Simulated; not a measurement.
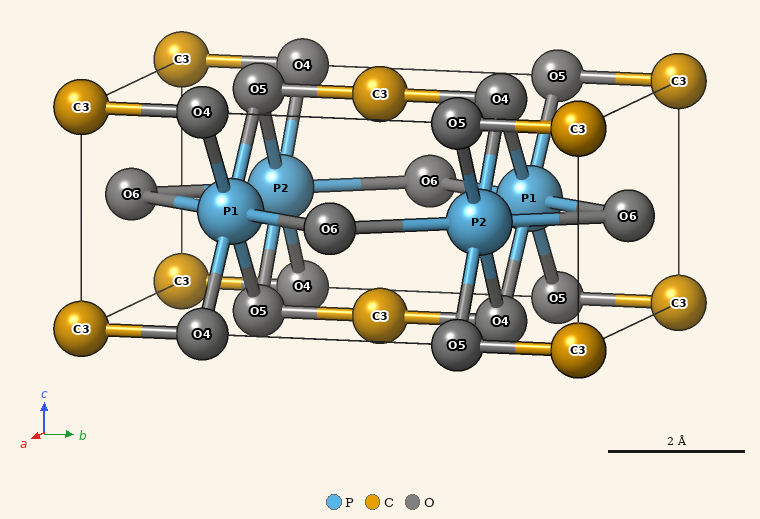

*The structure (ball-and-stick view of the cell 2 times as large as that of the calculation, set on its symmetry axes, seen slightly off an axis; atoms are numbered from 1 in the order of the input). An atom can appear more than once, as a periodic image.*

Near neighbours in the periodic cell (some may lie outside the picture): P has 6 O at 2.09 to 2.31 Å; C has 2 O at 1.87 Å; O has 1 C at 1.87 Å and 4 P at 2.09 Å; O has 4 P at 2.31 Å.

Run report: P₂CO₃, band-structure calculation

System: P₂CO₃ (Cmmm, 6 atoms in the cell).
Method: DFT PBE+D3(BJ), scalar-relativistic, plane waves, PAW, no spin polarisation.

The structure was made by a generator, so it may or may not be a known phase. Figures and captions count atoms from 1; the log counts them from 0 in places.

**Input**
```yaml
crystal:
  lattice:
    - [2.5555897409, -3.839516324, 0.0]
    - [2.5555897409, 3.839516324, 0.0]
    - [0.0, 0.0, 3.3150191673]
  atoms:
    - { symbol: P, position: [0.5, 0.0, 0.5] }
    - { symbol: P, position: [0.0, 0.5, 0.5] }
    - { symbol: C, position: [0.0, 0.0, 0.0] }
    - { symbol: O, position: [0.7566935111, 0.2433064889, 0.0] }
    - { symbol: O, position: [0.2433064889, 0.7566935111, 0.0] }
    - { symbol: O, position: [0.5, 0.5, 0.5] }
basis:
  ecutwfc: 420
kpoints:
  mp_grid: { grid: [10, 10, 12] }
  band_path:
    path:
      - [[0.0, 0.0, 0.0], [-0.5, 0.5, 0.0], [-0.36075651, 0.63924349, 0.0]]
      - [[0.36075651, 0.36075651, 0.0], [0.0, 0.0, 0.0], [0.0, 0.0, 0.5], [0.36075651, 0.36075651, 0.5]]
      - [[-0.36075651, 0.63924349, 0.5], [-0.5, 0.5, 0.5], [-0.5, 0.5, 0.0]]
      - [[0.0, 0.0, 0.0], [0.0, 0.5, 0.0], [0.0, 0.5, 0.5], [0.0, 0.0, 0.5], [-0.5, 0.5, 0.5]]
    npoints: 14
hamiltonian:
  xc: pbe
  dispersion: d3bj
scf:
  occupations: { method: gaussian, width: 0.1 }
  n_extra_bands: 15
output:
  forces: true
  stress: true
  eigenvalues: true
  populations: true
  dos: { projected: true, de: 0.02, nscf_kmesh: { grid: [12, 12, 15] } }
  bader: true
  write_density: true
  write_potential: true
  elf: true
  volumetric_format: npy
```

Run on 1 thread of Arm Neoverse N1, 54 GiB of memory available, shared host.

Launched with:
```bash
dft run input.yaml --threads 1 --pin off --max-ram 2560MiB --backend cpu --events-out ev --progress --plain --runs-dir out
```

**The program's output**
```
scf.n_extra_bands = 15 over 16 filled bands (N_el = 32.0): the run solves 31 bands
Engine: dft, aarch64-unknown-linux-gnu
Pseudopotentials: kind: paw
Pseudopotential: P, paw, valence charge 5, recommended cutoff 420 eV (normal), P.paw
Pseudopotential: C, paw, valence charge 4, recommended cutoff 420 eV (normal), C.paw
Pseudopotential: O, paw, valence charge 6, recommended cutoff 420 eV (normal), O.paw
Functional definition: PBE
  parameter kappa = 0.804
  parameter beta = 0.06672455060314922
  exchange = pbe_x(kappa = kappa, mu = beta*pi^2/3)
  correlation = pbe_c(beta = beta)
Crystal: 6 atoms, lattice volume = 65.055 Å³
Basis set: ecut = 420 eV, 1275 PW (Γ), exchange–correlation on 64×64×48 points (8 copies of the dense FFT grid, shifted against one another)
Bands: 31, of which v1, the nominal top of the filled ones, is band 16 counted from 1 (15 counted from 0)
Symmetry: 8 space group operations
Space group: Cmmm (ITA 65), of the structure as read, at distance tolerance 4.0e-5 Å
k-points: 217 of 1200
Non-local potential: P, projectors of the file, l = 0: 2, l = 1: 2, l = 2: 2
Non-local potential: C, projectors of the file, l = 0: 2, l = 1: 2, l = 2: 1
Non-local potential: O, projectors of the file, l = 0: 2, l = 1: 2, l = 2: 1
PAW form: soft (Blöchl's): semilocal exchange-correlation on the pseudo side does not see the compensation charge
PAW one-centre angular grid: P, 110 points (default); XC on 64 Gauss nodes
PAW one-centre angular grid: C, 110 points (default); XC on 64 Gauss nodes
PAW one-centre angular grid: O, 110 points (default); XC on 64 Gauss nodes
Initial density: superposition of atomic densities (neutral atoms: chi_scale 0, normalization atom), corrected by the library's trained network
Initial wavefunctions: pseudopotential atomic-orbital guess
Functional: x = pbe(κ = 0.804, μ = 0.2195149727645171), c = pbe(β = 0.06672455060314922)
SCF iter   1: F=—  HF=-3451.089589 eV  |F-HF|=—  |Δ(HF+E_count)|=         —  Δρ=1.82e-2  dr2=2.47e-1  ethr=1.77e-3  ⟨swp⟩=6.9  Hψ=38135  notcnv=0  defer=633
preconditioner: auto → Kerker (q_TF=auto, 2.424 Å⁻¹)  [metal: Δε(μ)=0.012 eV  Ē_g=15.308 eV  σ=0.100 eV  W_gap=0.07  n_scr=16 (ndim 8)  ℏωp=26.0 eV  f_vac=0.000  D(μ)=1.95/eV (n_scr^D=8)]
SCF iter   2: F=—  HF=-3451.062431 eV  |F-HF|=—  |Δ(HF+E_count)|=   2.72e-2  Δρ=8.98e-3  dr2=7.77e-2  ethr=7.72e-4  ⟨swp⟩=1.3  Hψ=8558  notcnv=0  defer=835
SCF iter   3: F=—  HF=-3451.049620 eV  |F-HF|=—  |Δ(HF+E_count)|=   1.28e-2  Δρ=1.49e-3  dr2=2.93e-3  ethr=2.43e-4  ⟨swp⟩=1.5  Hψ=5419  notcnv=0  defer=835
SCF iter   4: F=—  HF=-3451.048960 eV  |F-HF|=—  |Δ(HF+E_count)|=   6.60e-4  Δρ=3.54e-4  dr2=1.59e-4  ethr=9.16e-6  ⟨swp⟩=2.5  Hψ=7615  notcnv=0  defer=866
SCF iter   5: F=—  HF=-3451.048966 eV  |F-HF|=—  |Δ(HF+E_count)|=   5.67e-6  Δρ=1.22e-4  dr2=1.20e-5  ethr=4.98e-7  ⟨swp⟩=2.5  Hψ=8433  notcnv=0  defer=866
SCF iter   6: F=—  HF=-3451.048929 eV  |F-HF|=—  |Δ(HF+E_count)|=   3.67e-5  Δρ=2.99e-5  dr2=9.41e-7  ethr=3.77e-8  ⟨swp⟩=2.5  Hψ=8233  notcnv=0  defer=866
SCF iter   7: F=-3451.048930 eV  HF=-3451.048930 eV  |F-HF|=1.22e-8  |Δ(HF+E_count)|=   4.58e-7  Δρ=8.86e-6  dr2=7.84e-8  ethr=3.13e-10  ⟨swp⟩=16.4  Hψ=54513  notcnv=0
WARN: dispersion: an atom stands within reach of a switch of its C6 between two reference coordination numbers of its element: through that C6 alone, e_disp changes by 0.025 eV or more while the distances to its neighbours run over a stretch of 0.05 Å that contains this geometry (sites counted from 0 in the run's list of atoms or, in a supercell that it derives, in that cell's: here a list of 6) — site 2 (C): coordination number 1.780 (about 1.38 to 2.18 with every neighbour 0.05 Å farther or nearer), switch near 1.493 between the references 1.998 (weight 0.91) and 0.987 (weight 0.09), e_disp changing by some 0.05 eV. This is how the published method behaves, and the energy and the forces stay consistent. Where you compare this geometry's total energy with another's, compare their components.e_disp too, and, where the geometries are yours to choose, keep both on one side of the switch, which a site's coordination number tells: a relaxation that ends in reach of it can search the other side under relax.adjacent_minimum: search, except where no move that the cell, the constraints and the symmetry allow carries the atom there
SCF 1 converged in 7 iterations: F = -3451.048930 eV  dr2 = 7.84e-8
  greatest PAW one-centre occupation: 0.884 electrons in one spin orbital (limit 2), on the O atom at site 4 (counted from 0), in its partial waves of l = 0
```

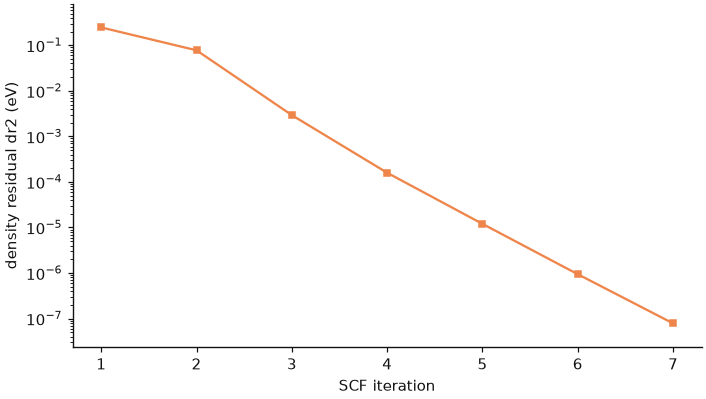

*Convergence of the self-consistent field: density residual dr2 against the SCF iteration.*

The residual falls at every step.

```
NSCF: frozen V_eff on 158 k-points
NSCF: frozen V_eff on 344 k-points
SCF converged after 7 iterations
Free energy (F): -3451.048930 eV
Harris-Foulkes:  -3451.048930 eV  (|F-HF|=1.22e-8)
Internal energy: -3451.038701 eV  (E = F + TS)
E sigma→0 (E₀):  -3451.043815 eV
Entropy (-TS):   -0.010229 eV (-1.705 meV/atom)
Fermi energy:    7.808452 eV
--- Per-component energies (eV) ---
  E_band       = 2.320845
  E_kinetic    = 727.113056
  E_local      = -1206.218637  (includes V_loc(G=0)·N_el)
  E_nonlocal   = 241.172832
  E_hartree    = 407.652652
  E_xc         = -384.300198
  E_vxc        = -453.251476  (∫ρ·V_xc dr)
  E_paw        = -1706.047720  (= ΣΔE_a)
  E_vpaw       = -121.808734  (= ΣTr[D̂ρ^β])
  E_aug_tail   = 0.006949  (compensation charges beyond the density's cutoff)
  E_ewald      = -1529.189530
  E_disp       = -1.228106  (pairwise vdW)
  E_smearing   = -0.010229  (= −TS)
  E_closure    = 0.000000  (closes the sum)
  Σ components = -3451.048930   (vs F -3451.048930, Δ=0.00e0)
--- Forces (eV/Å), atoms counted from 1 ---
  atom   1  P      0.00000000    -0.00000000     0.00000000
  atom   2  P      0.00000000     0.00000000     0.00000000
  atom   3  C     -0.00000000     0.00000000     0.00000000
  atom   4  O      0.00000000    -0.00033857     0.00000000
  atom   5  O      0.00000000     0.00033857     0.00000000
  atom   6  O      0.00000000     0.00000000     0.00000000
  max |Σ_I F_I| component: 5.92e-30 eV/Å
--- Stress (GPa, compression-positive) ---
        0.013081       0.000000       0.000000
        0.000000       0.005527       0.000000
        0.000000       0.000000      -0.006933
  P = ⅓ Tr σ = 0.0039 GPa (0.039 kbar)
--- Band table (eV; the first three rows and the last of 217) ---
  k-point 0: bands = ["-13.3831", "-11.4572", "-9.1537", "-3.1315", "-1.7297", "-0.2332", "0.1906", "0.2486", "2.6195", "2.7605", "3.5922", "4.3370", "6.2416", "6.6031", "6.6452", "6.8513", "8.3918", "8.8556", "9.2040", "11.9929", "12.1502", "12.9377", "14.6138", "14.8172", "15.6950", "15.7214", "18.6010", "19.7014", "19.9487", "21.7913", "23.7040"]
  k-point 1: bands = ["-13.3331", "-11.4321", "-9.1726", "-3.0490", "-1.7866", "-1.2308", "0.2094", "1.4171", "1.9349", "2.8094", "4.1485", "4.3607", "5.9040", "6.0855", "6.7643", "6.9893", "8.3501", "8.6432", "9.9669", "11.9660", "12.0680", "12.9212", "14.3709", "14.9533", "15.5544", "15.9326", "18.6922", "19.5644", "20.0470", "21.8473", "23.7627"]
  k-point 2: bands = ["-13.1887", "-11.3620", "-9.2335", "-2.8019", "-2.5943", "-1.4908", "0.1312", "1.1707", "2.7959", "2.9503", "4.4272", "4.5165", "4.6003", "5.8366", "7.2130", "7.3803", "8.1246", "8.2264", "11.3194", "11.8402", "11.9221", "12.8838", "13.7429", "15.1554", "15.3433", "16.4891", "18.9261", "19.2503", "20.3161", "21.9586", "23.8141"]
  k-point 216: bands = ["-12.2729", "-11.1567", "-9.3516", "-5.8598", "-1.8506", "-1.2921", "-0.7377", "-0.6781", "2.8541", "4.7117", "4.9812", "5.0727", "5.2865", "6.4884", "7.2988", "8.3125", "8.5031", "9.0617", "9.7266", "10.7855", "11.4010", "12.7233", "13.3774", "14.9896", "16.9858", "17.1303", "18.5640", "18.7430", "19.7475", "22.0802", "24.5474"]
--- Löwdin populations: 6 sites ---
  site symbol       q [e]
     0      P      4.0047
     1      P      4.0047
     2      C      4.1145
     3      O      6.4838
     4      O      6.4838
     5      O      6.5761
  spilling = 0.010386 (of n_electrons = 32.000000)
--- Bader charges: 6 sites ---
  site symbol  charge [e]  shift [e]
     0      P      1.2460     0.0020
     1      P      1.2461     0.0020
     2      C      0.1117     0.0002
     3      O     -0.9143     0.0020
     4      O     -0.9143     0.0020
     5      O     -0.7752     0.0002
  estimated error of the sums over rays = 5.4e-4 e
```

**File bader_charges.tsv**
```
# site	symbol	x_ang	y_ang	z_ang	partial_charge_e	electrons	volume_ang3	relative_density_drop	shared_charge_e	partial_wave_shift_e
# quadrature_error_electrons = 5.4e-4
0	P	1.2778	-1.9198	1.6575	1.24603	13.75397	11.23	-	1.24603	0.00199
1	P	1.2778	1.9198	1.6575	1.24610	13.75390	11.23	-	1.24610	0.00199
2	C	0.0000	0.0000	0.0000	0.11169	5.88831	12.18	-	0.11169	0.00015
3	O	2.5556	-1.9712	0.0000	-0.91432	8.91432	9.12	-	-0.91432	0.00199
4	O	2.5556	1.9712	0.0000	-0.91434	8.91434	9.12	-	-0.91434	0.00199
5	O	2.5556	0.0000	1.6575	-0.77516	8.77516	12.17	-	-0.77516	0.00015
```

**File populations.tsv**
```
# site	symbol	l	j	q
# orbitals = lowdin
# n_electrons = 32.000000
# spilling = 0.010386
0	P	0_3S	-	1.812463
0	P	1_3P	-	2.192227
1	P	0_3S	-	1.812463
1	P	1_3P	-	2.192227
2	C	0_2S	-	1.939705
2	C	1_2P	-	2.174838
3	O	0_2S	-	1.843806
3	O	1_2P	-	4.640012
4	O	0_2S	-	1.843806
4	O	1_2P	-	4.640012
5	O	0_2S	-	1.924826
5	O	1_2P	-	4.651264
```

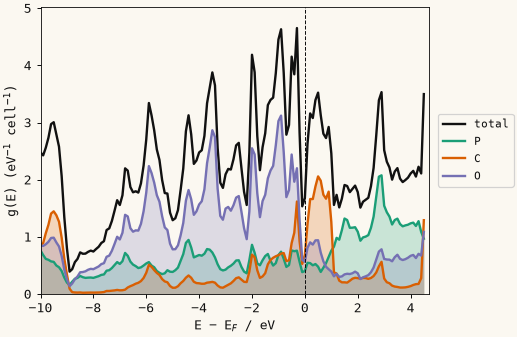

*Density of states (projected on Löwdin-orthogonalised atomic shells), with energies from the Fermi level.*

There are states at the Fermi level: a metal at this level of theory.

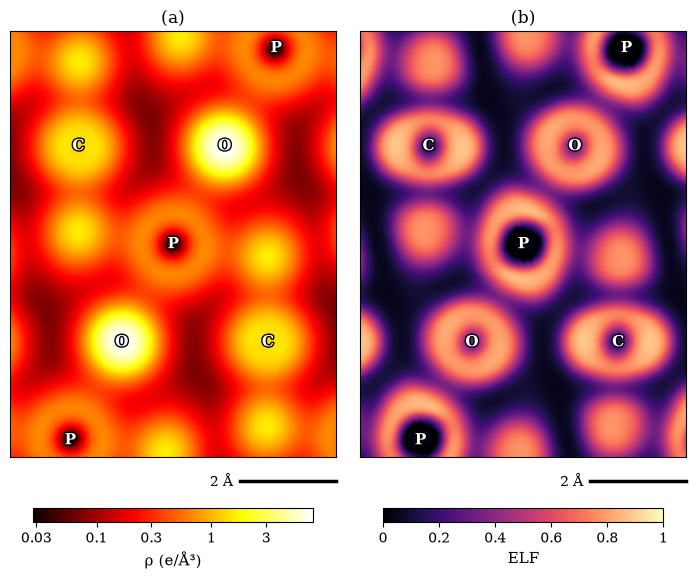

*(a) valence pseudo-density; (b) electron localisation function on the (111) plane of the conventional cell.*

Atoms in the plane: P, C and O. Away from the nuclei the density in this plane falls to 0.07 e/Å³ at its lowest. In a PAW calculation such maps are meaningful between the atoms, not at the nuclei.

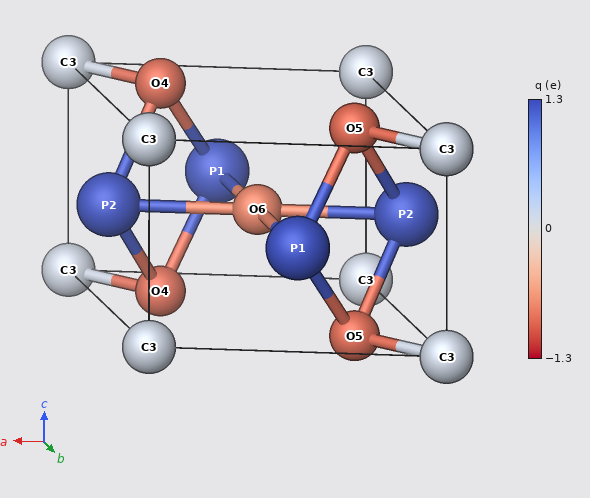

*Bader charges, as the colour of each atom (ball-and-stick view of the cell of the calculation, seen at an oblique angle; atoms are numbered from 1 in the order of the input).*

By element: P +1.25, C +0.11 and O −0.91 to −0.78 e.

**Summary**

```json
{"quantity": "outcome", "value": "converged"}
{"quantity": "space group (tolerance 0.01 Å)", "value": "Cmmm (65)"}
{"quantity": "electrons treated", "value": "32"}
{"quantity": "free energy", "value": "−3451.0489 eV"}
{"quantity": "Fermi energy", "value": "7.808 eV"}
{"quantity": "gap on the k-point mesh", "value": "none (metallic)"}
{"quantity": "pressure", "value": "0.00 GPa"}
{"quantity": "largest force (length of the vector)", "value": "under 0.001 eV/Å"}
{"quantity": "wall time", "value": "2.7 min"}
{"quantity": "peak memory", "value": "0.67 GiB"}
```
